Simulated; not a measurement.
# LiZr8O16: single-point calculation (part 1 of 2)

LiZr8O16 (defect cell, 25 atoms in the cell), computed with DFT, PBE, plane waves, norm-conserving potentials, spin-polarised.

The structure derives from a Materials Project entry.

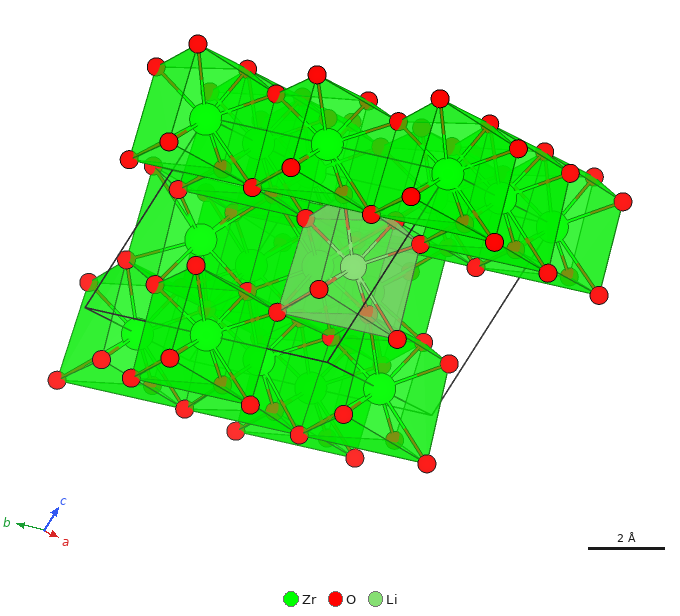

Fig. 1: The input geometry (polyhedral view of the cell of the calculation, seen at an oblique angle; polyhedra are completed across the faces of the cell). An atom can appear more than once, as a periodic image.

### Results in brief

```tsv
quantity	value
outcome	converged
electrons treated	195
free energy	−18460.8084 eV
Fermi energy	15.319 eV
gap on the k-point mesh	none (metallic)
net moment of the cell	0.00 μB
integrated absolute moment	0.00 μB
largest force (length of the vector)	0.014 eV/Å
hardware	4 threads of Intel Xeon @ 2.50GHz (Skylake/Cascade Lake), 192 GiB of memory available, shared host
wall time	52 s (CPU time 3.1 min)
peak memory	3.7 GiB
```

### Notes

Settings chosen away from the usual ones: accuracy set to high; hamiltonian.pseudopotentials set to {"kind": "nc", "accuracy": "standard"}; basis.ecutwfc removed. Warnings of the run: some starting moments were not kept; the structure was made exactly symmetric. The k-point mesh is coarse for a cell of this size, so the results may not be converged.

### The input
```yaml
crystal:
  lattice:
    - [0.0, -7.2420009765, 0.0]
    - [7.2420009765, 0.0, 0.0]
    - [-3.6210004882, 3.6210004882, 5.282437799]
  atoms:
    - { symbol: Zr, position: [0.5046937979, 0.5044253033, 0.0094068222] }
    - { symbol: Zr, position: [0.9999395739, 0.4996878312, -0.0001018395] }
    - { symbol: Zr, position: [0.5001982335, -7.85626e-05, 0.0004183475] }
    - { symbol: Zr, position: [0.9943799894, -0.0058720404, -0.0112184962] }
    - { symbol: Zr, position: [0.5080153778, 0.5077805563, 0.4996848926] }
    - { symbol: Zr, position: [-0.0083510297, 0.5077804049, 0.4996851384] }
    - { symbol: Zr, position: [0.5080221935, -0.0086557823, 0.4996839504] }
    - { symbol: Zr, position: [-0.0083593311, -0.0086564869, 0.4996836877] }
    - { symbol: O, position: [0.3930674427, 0.6473574785, 0.2952665624] }
    - { symbol: O, position: [0.9021826014, 0.6473568351, 0.2952663709] }
    - { symbol: O, position: [0.3951174788, 0.1573706732, 0.31528403] }
    - { symbol: O, position: [0.9201503786, 0.1573705072, 0.3152833583] }
    - { symbol: O, position: [0.6522039545, 0.4040543365, 0.8085332027] }
    - { symbol: O, position: [0.1563096179, 0.4040541502, 0.8085329084] }
    - { symbol: O, position: [0.6431049273, 0.8992521895, 0.7989690857] }
    - { symbol: O, position: [0.1558431144, 0.8992518689, 0.7989684513] }
    - { symbol: O, position: [0.8520439927, 0.5975451972, 0.7041083102] }
    - { symbol: O, position: [0.3418762768, 0.5782211585, 0.6837727022] }
    - { symbol: O, position: [0.8520569371, 0.1061241083, 0.7041345621] }
    - { symbol: O, position: [0.3418734333, 0.105083308, 0.6837670542] }
    - { symbol: O, position: [0.0954106487, 0.3426955405, 0.1908359848] }
    - { symbol: O, position: [0.6001232071, 0.3439509886, 0.2002633304] }
    - { symbol: O, position: [0.0954088009, 0.8476105219, 0.1908335785] }
    - { symbol: O, position: [0.6001366005, 0.8557757798, 0.2002894893] }
    - { symbol: Li, position: [0.2492265848, 0.2489609937, 0.4984731198], spin: 1.0 }
basis:
  xc_grid: 2
kpoints:
  mp_grid: { grid: [2, 2, 2], shift: [0.0, 0.0, 0.0] }
hamiltonian:
  xc: pbe
  pseudopotentials: { kind: nc, accuracy: standard }
scf:
  occupations: { method: gaussian, width: 0.02 }
output:
  forces: true
  eigenvalues: true
magnetization:
  spin_polarized: true
accuracy: high
```

Launched with:
```bash
dft run input.yaml --threads 4 --pin off --max-ram 10240MiB --backend cpu --events-out ev --progress --plain --runs-dir out
```

### The program's output
```
Warning: the atoms were moved onto the symmetric positions of the space group found under crystal.symmetry.tolerance 1.0e-5 (fractional; no operation is sought that the atoms, as they stand in a round, miss by more than twice it, and no atom is moved by as much as it), and the run uses the moved positions. Before a round's move an operation carried an atom to 3.12e-5 Å from where it should land, the largest such distance. Atom 20 (counting from 0) moved farthest, by 1.56e-5 Å; the longest move in fractions of the cell, of whichever atom, is 0.21 of the tolerance, in 1 round. To run the atoms as typed, lower crystal.symmetry.tolerance until the operations that they miss are no longer found, or set crystal.symmetry.detect: false (a key that needs symmetry detection or time reversal refuses this as the deck is read). The positions used, in the order of the run's atom list: position: [0.504693911122, 0.5044253033, 0.0094068222]; position: [0.999939580272, 0.4996878312, -0.0001018395]; position: [0.500199673772, -7.85626e-5, 0.0004183475]; position: [0.994381251922, -0.0058720404, -0.0112184962]; position: [0.5080162729719999, 0.5077804805999999, 0.4996850155]; position: [-0.008350257428000005, 0.5077804805999999, 0.4996850155]; position: [0.508023106172, -0.008656134600000006, 0.49968381905000003]; position: [-0.008358287078000003, -0.008656134599999993, 0.49968381905000003]; position: [0.393066106122, 0.6473571568, 0.29526646665]; position: [0.9021813605719999, 0.6473571568, 0.29526646665]; position: [0.39511572927199995, 0.1573705902, 0.31528369415]; position: [0.920148964922, 0.1573705902, 0.31528369415]; position: [0.6522041225220001, 0.40405424335, 0.80853305555]; position: [0.15630993307199997, 0.40405424335, 0.80853305555]; position: [0.6431056321220001, 0.8992520291999999, 0.7989687685]; position: [0.15584413642199996, 0.8992520291999999, 0.7989687685]; position: [0.852044655122, 0.5975451972, 0.7041083102]; position: [0.341876851122, 0.5782211585, 0.6837727022]; position: [0.852057781072, 0.1061241083, 0.7041345621]; position: [0.341874027122, 0.105083308, 0.6837670542]; position: [0.09540849242200002, 0.3426955405, 0.1908359848]; position: [0.600122165222, 0.3439509886, 0.2002633304]; position: [0.095407289272, 0.8476105219, 0.1908335785]; position: [0.600135244672, 0.8557757798, 0.2002894893]; position: [0.24922705992200003, 0.2489609937, 0.4984731198]; The lattice was moved too: crystal.lattice keeps the space group found at crystal.symmetry.tolerance 1.0e-5 only nearly: the operation that it misses by the most changes a squared length by the fraction 1.89e-11. The run uses the lattice that is a stretch of the typed one, with no rotation, onto the one that keeps every operation to a double's rounding (on a very oblique basis the stretch itself rounds by more); the deck's lattice vector that moved farthest moved by 3.43e-11 Å. To run the lattice as typed, set crystal.symmetry.detect: false, as for the atoms. crystal.lattice made exact, in Å and degrees: [[0.0, -7.2420009765, -3.4273918344978196e-11], [7.2420009765, 0.0, 0.0], [-3.6210004882, 3.621000488225, 5.282437799017138]]. Pasted over the deck's crystal.lattice, beside positions in fractional coordinates, it runs the same cell (given as lengths and angles, that cell in the form's own orientation, a rigid turn of the misfit's size from the one run here, for which a checkpoint.post_process_only pass over this run's state can be refused: where this run relaxes nothing, give such a pass this deck's own crystal.lattice, as typed; behind a relaxation, as crystal.lattice, the state's own cell, identity.cell in its checkpoint.json), and a matrix so pasted ends this notice, except on a very skew basis of the lattice, where the rounding of the pasted numbers themselves can read as a misfit: the cell is then moved again, and that move is told again. The lattice as run is in this notice's lattice.as_run_ang field (Run.prep()["deck_notices"] in Python, the deck_notice line of an events file, deck_notices of dft run --dry-run=json, or deck_notices in record.json in the deck's checkpoint.write directory).
Engine: dft, x86_64-unknown-linux-gnu
Pseudopotentials: kind: nc
Pseudopotential: Zr, nc, valence charge 12, recommended cutoff 897.975746 eV (normal), Zr.nc.paw (PseudoDojo's, or run here from an input of PseudoDojo's; its table is named by hamiltonian.pseudopotentials.accuracy)
Pseudopotential: O, nc, valence charge 6, recommended cutoff 1142.878222 eV (normal), O.nc.paw (PseudoDojo's, or run here from an input of PseudoDojo's; its table is named by hamiltonian.pseudopotentials.accuracy)
Pseudopotential: Li, nc, valence charge 3, recommended cutoff 1006.821291 eV (normal), Li.nc.paw (PseudoDojo's, or run here from an input of PseudoDojo's; its table is named by hamiltonian.pseudopotentials.accuracy)
Functional definition: PBE
  parameter kappa = 0.804
  parameter beta = 0.06672455060314922
  exchange = pbe_x(kappa = kappa, mu = beta*pi^2/3)
  correlation = pbe_c(beta = beta)
Crystal: 25 atoms, lattice volume = 277.046 Å³
Basis set: ecut = 1142.878222 eV, 24257 PW (Γ), exchange–correlation on 180×180×192 points (8 copies of the dense FFT grid, shifted against one another)
Bands: 123, of which v1, the nominal top of the filled ones, is band 98 counted from 1 (97 counted from 0)
Symmetry: 2 space group operations
Space group: Cm (ITA 8), of the structure as read, at distance tolerance 6.5e-5 Å
Magnetic group: BNS 8.32 (UNI 39), of the structure as read, at distance tolerance 6.5e-5 Å
k-points: 6 of 8
Non-local potential: Zr, projectors of the file, l = 0: 2, l = 1: 2, l = 2: 2
Non-local potential: O, projectors of the file, l = 0: 2, l = 1: 2, l = 2: 1
Non-local potential: Li, projectors of the file, l = 0: 2, l = 1: 2
Initial density: superposition of atomic densities (chi_scale 0.1, normalization cell, long waves kept (reshape's long-wave potential 0.03 eV rms))
Starting moments: Σ|m| = 1 μB on 1 of 25 sites
Initial wavefunctions: pseudopotential atomic-orbital guess
Functional: x = pbe(κ = 0.804, μ = 0.2195149727645171), c = pbe(β = 0.06672455060314922)
SCF iter   1: F=—  HF=-18462.275636 eV  |F-HF|=—  |Δ(HF+E_count)|=         —  Δρ=4.67e-2 (↑4.34e-2 ↓4.67e-2)  dr2=9.36e0  dr2_m=3.09e0  M=0.003 μB ∫|m|=0.099 μB  β_m=0.30  ethr=3.10e-3  ⟨swp⟩=6.9  Hψ=5611  notcnv=0  defer=44
preconditioner: auto → Resta (q_TF=auto, 2.573 Å⁻¹)  ε∞=5.9  [insulator: Δε(μ)=0.069 eV  Ē_g=11.406 eV  σ=0.020 eV  W_gap=0.98  n_scr=64 (ndim 8)  ℏωp=25.3 eV  f_vac=0.000  D(μ)=0.55/eV (n_scr^D=0)  ε∞_Penn≈5.9]
spin=Collinear: Resta preconditioning applied to the charge; magnetization (m = ρ↑ − ρ↓) channel mixes plain (no charge-response kernel on spin).
SCF iter   2: F=—  HF=-18461.426222 eV  |F-HF|=—  |Δ(HF+E_count)|=   8.49e-1  Δρ=3.33e-2 (↑3.10e-2 ↓3.33e-2)  dr2=4.61e0  dr2_m=1.57e0  M=0.004 μB ∫|m|=0.078 μB  β_m=0.30  ethr=3.10e-3  ⟨swp⟩=1.5  Hψ=1714  notcnv=0  defer=69
SCF iter   3: F=—  HF=-18460.625641 eV  |F-HF|=—  |Δ(HF+E_count)|=   8.01e-1  Δρ=1.97e-2 (↑1.91e-2 ↓1.97e-2)  dr2=6.62e-1  dr2_m=7.90e-1  M=0.001 μB ∫|m|=0.058 μB  β_m=0.30  ethr=2.36e-3  ⟨swp⟩=2.8  Hψ=3040  notcnv=0  defer=207
SCF iter   4: F=—  HF=-18460.678625 eV  |F-HF|=—  |Δ(HF+E_count)|=   5.30e-2  Δρ=1.32e-2 (↑1.32e-2 ↓1.28e-2)  dr2=1.00e-1  dr2_m=3.99e-1  M=0.011 μB ∫|m|=0.049 μB  β_m=0.30  ethr=3.40e-4  ⟨swp⟩=3.1  Hψ=2106  notcnv=0  defer=238
SCF iter   5: F=—  HF=-18460.743135 eV  |F-HF|=—  |Δ(HF+E_count)|=   6.45e-2  Δρ=9.14e-3 (↑9.14e-3 ↓8.99e-3)  dr2=2.92e-2  dr2_m=2.01e-1  M=0.000 μB ∫|m|=0.034 μB  β_m=0.30  ethr=5.13e-5  ⟨swp⟩=3.4  Hψ=2491  notcnv=0  defer=238
SCF iter   6: F=—  HF=-18460.776787 eV  |F-HF|=—  |Δ(HF+E_count)|=   3.37e-2  Δρ=6.41e-3 (↑6.41e-3 ↓6.37e-3)  dr2=5.88e-3  dr2_m=1.02e-1  M=0.000 μB ∫|m|=0.027 μB  β_m=0.30  ethr=1.50e-5  ⟨swp⟩=2.0  Hψ=2380  notcnv=0  defer=238
Mixer restart at iter 6: flushing history
spin-set hold released at iteration 6 (site moments contracting): the magnetisation degrees of freedom join the quasi-Newton model from the next iteration; the mixer history was flushed
SCF iter   7: F=—  HF=-18460.790712 eV  |F-HF|=—  |Δ(HF+E_count)|=   1.39e-2  Δρ=4.57e-3 (↑4.57e-3 ↓4.54e-3)  dr2=3.66e-3  dr2_m=5.17e-2  M=0.000 μB ∫|m|=0.021 μB  β_m=0.65  ethr=3.01e-6  ⟨swp⟩=2.0  Hψ=1695  notcnv=0  defer=238
SCF iter   8: F=—  HF=-18460.807077 eV  |F-HF|=—  |Δ(HF+E_count)|=   1.64e-2  Δρ=1.85e-4 (↑1.85e-4 ↓1.61e-4)  dr2=3.90e-4  dr2_m=1.01e-5  M=0.000 μB ∫|m|=0.004 μB  β_m=0.82  ethr=1.88e-6  ⟨swp⟩=2.0  Hψ=2358  notcnv=0  defer=238
SCF iter   9: F=—  HF=-18460.807484 eV  |F-HF|=—  |Δ(HF+E_count)|=   4.08e-4  Δρ=1.16e-4 (↑9.97e-5 ↓1.16e-4)  dr2=1.47e-4  dr2_m=1.14e-6  M=0.000 μB ∫|m|=0.002 μB  β_m=0.91  ethr=2.00e-7  ⟨swp⟩=2.2  Hψ=2013  notcnv=0  defer=238
SCF iter  10: F=—  HF=-18460.807619 eV  |F-HF|=—  |Δ(HF+E_count)|=   1.35e-4  Δρ=7.49e-5 (↑7.49e-5 ↓7.14e-5)  dr2=5.54e-5  dr2_m=3.99e-8  M=0.000 μB ∫|m|=0.000 μB  β_m=0.81  ethr=7.55e-8  ⟨swp⟩=2.0  Hψ=2012  notcnv=0  defer=238
SCF iter  11: F=—  HF=-18460.808443 eV  |F-HF|=—  |Δ(HF+E_count)|=   8.23e-4  Δρ=8.58e-6 (↑8.58e-6 ↓8.30e-6)  dr2=3.64e-7  dr2_m=7.83e-8  M=-0.000 μB ∫|m|=0.000 μB  β_m=0.91  ethr=2.84e-8  ⟨swp⟩=2.0  Hψ=2248  notcnv=0  defer=238
SCF iter  12: F=—  HF=-18460.808443 eV  |F-HF|=—  |Δ(HF+E_count)|=   2.53e-7  Δρ=5.43e-6 (↑5.43e-6 ↓5.41e-6)  dr2=2.41e-7  dr2_m=3.07e-9  M=-0.000 μB ∫|m|=0.000 μB  β_m=0.77  ethr=5.13e-11  ⟨swp⟩=14.8  Hψ=8487  notcnv=0
SCF iter  13: F=—  HF=-18460.808443 eV  |F-HF|=—  |Δ(HF+E_count)|=   4.32e-8  Δρ=1.48e-6 (↑1.48e-6 ↓1.16e-6)  dr2=1.07e-8  dr2_m=1.33e-9  M=-0.000 μB ∫|m|=0.000 μB  β_m=0.83  ethr=5.13e-11  ⟨swp⟩=3.0  Hψ=4782  notcnv=0
SCF iter  14: F=-18460.808443 eV  HF=-18460.808443 eV  |F-HF|=1.35e-10  |Δ(HF+E_count)|=   3.30e-9  Δρ=3.59e-7 (↑2.43e-7 ↓3.59e-7)  dr2=8.05e-10  dr2_m=9.98e-11  M=-0.000 μB ∫|m|=0.000 μB  ethr=5.50e-12  ⟨swp⟩=3.0  Hψ=3507  notcnv=0
WARN: the starting moments were not kept: the SCF closed with an absolute magnetisation of 1.7e-5 μB, where they sum to 1 μB in size (1 site). That is at most 0.1 of that sum. Measured as dr2_m measures the in/out step, that magnetisation stands 2.1e-11 eV from none, at or under the dr2_threshold of 1.0e-7 eV: it is no larger than a step whose dr2_m would equal this threshold. The system may hold no moment; this SCF shows only that its start led to no more than that. To try another start: raise the starting moments (crystal.atoms[].spin, magnetization.per_species, magnetization.initial_magnetization, or on a non-collinear deck that types none of these the spinor_matrix: blocks that start its atoms; where the total moment is fixed, keep their sum and leave initial_magnetization as it is; typed ones take the place of any that the run laid by itself, positive ones on a crystal's lanthanoids without a Hubbard term where scf.initial_density.shell_occupations: [] is typed) or, if the notice of its spin-set hold's release reads "site moments contracting" or "site moments show no strong build", lengthen the hold (scf.mixing.spin_hold: { on: { confirm: 4 } }). Each may lead to a state that holds a moment. A second SCF, from the converged charge density, with the starting moments and any scf.initial_density.shell_occupations laid on it anew, would have followed, and was not run: the deck does not ask for one (magnetization.retry_lost_moments is false, the default). To let it run, set magnetization.retry_lost_moments: true and run the deck again, where that key's refused combinations let it; where memory then withholds it, that run's warning says so.
SCF 1 converged in 14 iterations: F = -18460.808443 eV  dr2 = 8.05e-10
```

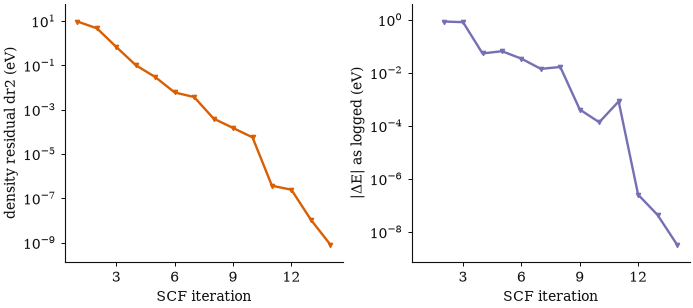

Fig. 2: Convergence of the self-consistent field: density residual dr2 and size of the energy change against the SCF iteration. The residual falls at every step.
